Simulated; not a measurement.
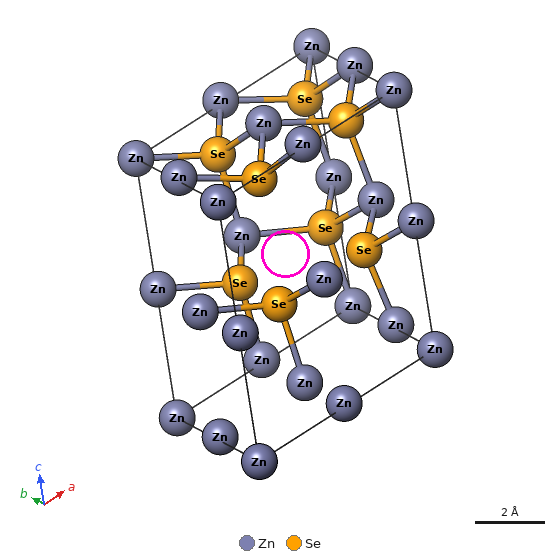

Drawn in the ball-and-stick manner and seen slightly off an axis. The supercell is drawn as a box. The host is ZnSe, in a cell of 16 sites, and the cell carries a charge of -1. A ring marks the defect's site.

**Describe the defect.**

A zinc vacancy. Around the empty site lie four Se at about 2.4 Å.

Run with DFT PBE, scalar-relativistic, plane waves, PAW and these settings: E_cut = 420 eV, a 2×2×2 sampling of the Brillouin zone, Gaussian smearing of 0.01 eV, collinear spins.

**Is the defect magnetic?**

Yes, a net moment of 0.2 μB per cell in this solution, though bands are partly filled on the k-mesh, so it needn't be a moment of the defect.

The atoms were relaxed in the host's cell with DFT PBE, scalar-relativistic, plane waves, PAW.

Time and hardware: the PBE relaxation behind this (15 atoms in its input) took 74 s of wall time on 4 threads of AMD EPYC (Zen 3), with a peak memory of 1.6 GiB. The machine was shared, and the program was a development build.
